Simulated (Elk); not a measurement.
Single-point calculation of ZrH₂

The run: single-point calculation of ZrH₂ (3 atoms in the cell). Method and program: DFT, PBEsol, all-electron APW+lo, Dirac cores, scalar-relativistic bands; ground state, no spin polarisation (Elk 11.2.3 (patched build)).

The structure derives from a Materials Project entry.

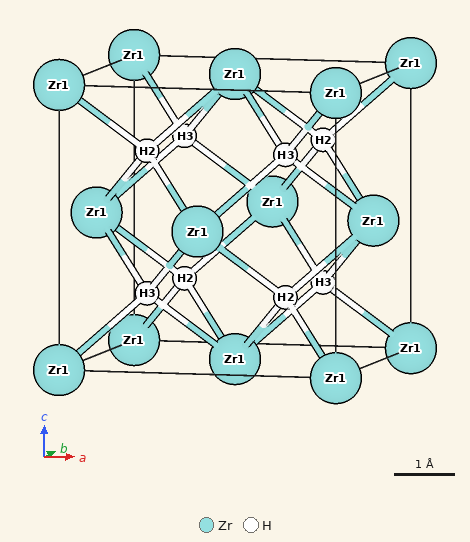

Figure 1. The structure (ball-and-stick view of the cell 4 times as large as that of the calculation, set on its symmetry axes, seen slightly off an axis; atoms are numbered from 1 in the order of the input). Near neighbours in the crystal (not all of them lie inside the picture): Zr has 8 H at 2.09 Å; H has 4 Zr at 2.09 Å.

## Input (elk.in)
```
tasks
  0

xctype
  22

rgkmax
  7.5

gmaxvr
  14.0

lmaxapw
  9

lmaxo
  7

lmaxi
  2

nrmtscf
  1.5

lradstp
  4

nempty
  5

epspot
  1e-06

epsengy
  0.0001

maxscl
  150

swidth
  0.002

sppath
  './'

avec
  0.00000000000 4.55277542260 4.55277542260
  4.55277542260 0.00000000000 4.55277542260
  4.55277542260 4.55277542260 0.00000000000

atoms
  2
  'Zr.in'
  1
  0.000000000000 0.000000000000 0.000000000000   0.000 0.000 0.000
  'H.in'
  2
  0.750000000000 0.750000000000 0.750000000000   0.000 0.000 0.000
  0.250000000000 0.250000000000 0.250000000000   0.000 0.000 0.000

ngridk
  8 8 8
```

Machine: 2 threads of Arm Neoverse V1, 24 GiB of memory available, shared host.

Command:
```bash
OMP_NUM_THREADS=2 elk
```

## Standard output
```
┌─────────────────────────────────┐
│ Elk code version 11.2.3 started │
└─────────────────────────────────┘

Info(readinput): the functional depends on the density's gradient
 twice the muffin-tin radial points are taken where nrmtscf is not given

┌──────────────────┐
│ Current task : 0 │
└──────────────────┘

┌──────────────────┐
│ Elk code stopped │
└──────────────────┘
```

## INFO.OUT (set-up, first and last loops)
```
┌─────────────────────────┐
│ Elk code version 11.2.3 │
└─────────────────────────┘

All units are atomic (Hartree, Bohr, etc.)

┌─────────────────────────────────────────────────┐
│ Ground-state run starting from atomic densities │
└─────────────────────────────────────────────────┘

Lattice vectors :
   0.000000000       4.552775423       4.552775423
   4.552775423       0.000000000       4.552775423
   4.552775423       4.552775423       0.000000000

Reciprocal lattice vectors :
 -0.6900390118      0.6900390118      0.6900390118
  0.6900390118     -0.6900390118      0.6900390118
  0.6900390118      0.6900390118     -0.6900390118

Unit cell volume      :    188.7377095
Brillouin zone volume :    1.314258895

Muffin-tin inner radius fraction :   0.1000000000E-01

Nuclei treated as point charges

Species : 1 (Zr)
 parameters loaded from : Zr.in
 name : zirconium
 nuclear charge    :   -40.00000000
 electronic charge :    40.00000000
 atomic mass :    166291.1793
 muffin-tin radius :    2.340000000
 number of radial points in muffin-tin :    897
 inner part over the whole radius :   0.9706333326E-02
 number on inner part of muffin-tin    :    641
 approximate nuclear radius :   0.8202877663E-04
 number of mesh points to nuclear radius :    330
 atomic positions (lattice), magnetic fields (Cartesian) :
  1 :   0.00000000  0.00000000  0.00000000    0.00000000  0.00000000  0.00000000

Species : 2 (H)
 parameters loaded from : H.in
 name : hydrogen
 nuclear charge    :   -1.000000000
 electronic charge :    1.000000000
 atomic mass :    1837.362221
 muffin-tin radius :    1.260000000
 number of radial points in muffin-tin :    297
 inner part over the whole radius :   0.9577960412E-02
 number on inner part of muffin-tin    :    197
 approximate nuclear radius :   0.2766748019E-04
 number of mesh points to nuclear radius :     66
 atomic positions (lattice), magnetic fields (Cartesian) :
  1 :  -0.25000000 -0.25000000 -0.25000000    0.00000000  0.00000000  0.00000000
  2 :   0.25000000  0.25000000  0.25000000    0.00000000  0.00000000  0.00000000

Total number of atoms per unit cell :    3
Total muffin-tin volume :    70.42887756
 ratio of muffin-tin to unit cell volume :   0.3731574245

Spin treatment :
 spin-unpolarised

Number of Bravais lattice symmetries :   48
Number of crystal symmetries         :   48
Crystal has inversion symmetry
Real symmetric eigensolver will be used

k-point grid :      8     8     8
k-point offset :    0.000000000       0.000000000       0.000000000
k-point set is reduced with full crystal symmetry group
Total number of k-points :       29

Muffin-tin radius times maximum |G+k| :    7.500000000
 using average radius
Maximum |G+k| for APW functions       :    4.629629630
Maximum (1/2)|G+k|²                   :    10.71673525
Maximum |G| for potential and density :    14.00000000
Constant for pseudocharge density :    8
 order of it for each species :   15  15
 order of it for pair densities of each species (exact exchange by exxq0 0: 16) :   15   5
Radial integration step length :    4

G-vector grid sizes :     30    30    30
Number of G-vectors :     8801

Maximum angular momentum used for
 APW functions            :    9
 outer part of muffin-tin :    7
 inner part of muffin-tin :    2

Total nuclear charge    :   -42.00000000
Total core charge       :    28.00000000
Total valence charge    :    14.00000000
Total excess charge     :    0.000000000
Total electronic charge :    42.00000000

Effective Wigner radius, rₛ :    1.023702098

Number of empty states         :     15
Total number of valence states :     23
Total number of core states    :     28

Third-order local-orbitals added for an l without core states : T
Total number of local-orbitals :     29

Exchange-correlation functional :     22     0     0
 PBEsol, Phys. Rev. Lett. 100, 136406 (2008)
 gradient requirement :    1
 generalised gradient approximation (GGA)

Smearing type :    3
 Fermi-Dirac
Smearing width :   0.2000000000E-02
Effective electronic temperature (K) :    631.5500496

Mixing type :    3
 Broyden mixing, J. Phys. A: Math. Gen. 17, L317 (1984)

Kohn-Sham potential initialised from atomic data

┌──────────────────────────────┐
│ Self-consistent loop started │
└──────────────────────────────┘

┌─────────────────┐
│ Loop number : 1 │
└─────────────────┘

Energies :
 Fermi                       :     0.25117224981332
 sum of occupied eigenvalues :     -2132.0238426659
 electron kinetic            :      3715.3788188222
 core electron kinetic       :      3647.6358504736
 Coulomb                     :     -7201.3272696447
 Coulomb potential           :     -5700.0763843219
 nuclear-nuclear             :     -410.48800563391
 electron-nuclear            :     -7887.8129186624
 Hartree                     :      1096.9736546516
 Madelung                    :     -4351.2890774838
 xc potential                :     -147.32627716615
 exchange                    :     -110.51789395263
 correlation                 :     -2.3941455590966
 electron entropic           :    -0.44707490639710E-03
 total energy                :     -3598.8609374092

Charges :
 core                        :    28.00000000
 valence                     :    14.00000000
 interstitial                :    3.256451769
 muffin-tins (core leakage)
  species : 1 (Zr)
   atom 1                    :    37.13577211     (  0.1808665779E-04)
  species : 2 (H)
   atom 1                    :   0.8038880619     (   0.000000000    )
   atom 2                    :   0.8038880619     (   0.000000000    )
 total in muffin-tins        :    38.74354823
 total calculated charge     :    42.00000293
 total charge                :    42.00000000
 error                       :   0.2934465975E-05

[... loops left out ...]

┌──────────────────┐
│ Loop number : 19 │
└──────────────────┘

Energies :
 Fermi                       :     0.36854378963688
 sum of occupied eigenvalues :     -2128.8563582506
 electron kinetic            :      3717.6430581392
 core electron kinetic       :      3647.7263595511
 Coulomb                     :     -7203.0296883031
 Coulomb potential           :     -5698.0695716874
 nuclear-nuclear             :     -410.48800563391
 electron-nuclear            :     -7893.2510915728
 Hartree                     :      1100.7094089036
 Madelung                    :     -4353.9949024594
 xc potential                :     -148.42984470239
 exchange                    :     -110.62050076622
 correlation                 :     -2.4001997770397
 electron entropic           :    -0.50581784016961E-03
 total energy                :     -3598.4078365250

Charges :
 core                        :    28.00000000
 valence                     :    14.00000000
 interstitial                :    3.215774506
 muffin-tins (core leakage)
  species : 1 (Zr)
   atom 1                    :    37.34272583     (  0.1713240455E-04)
  species : 2 (H)
   atom 1                    :   0.7207498341     (   0.000000000    )
   atom 2                    :   0.7207498341     (   0.000000000    )
 total in muffin-tins        :    38.78422549
 total calculated charge     :    41.99991782
 total charge                :    42.00000000
 error                       :   0.8217647360E-04

┌──────────────────────────────┐
│ Self-consistent loop stopped │
└──────────────────────────────┘

Wrote STATE.OUT
```

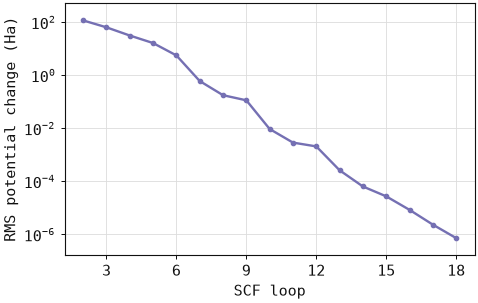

Figure 2. Convergence of the self-consistent field: RMS potential change against the SCF loop. The residual falls at every step.

## Results in brief

```csv
quantity,value
outcome,converged
space group (tolerance 0.01 Å),Fm-3m (225)
total energy,−3598.407837 hartree
Fermi energy,0.368544 hartree
wall time,15 s (CPU time 28 s)
peak memory,0.07 GiB
```
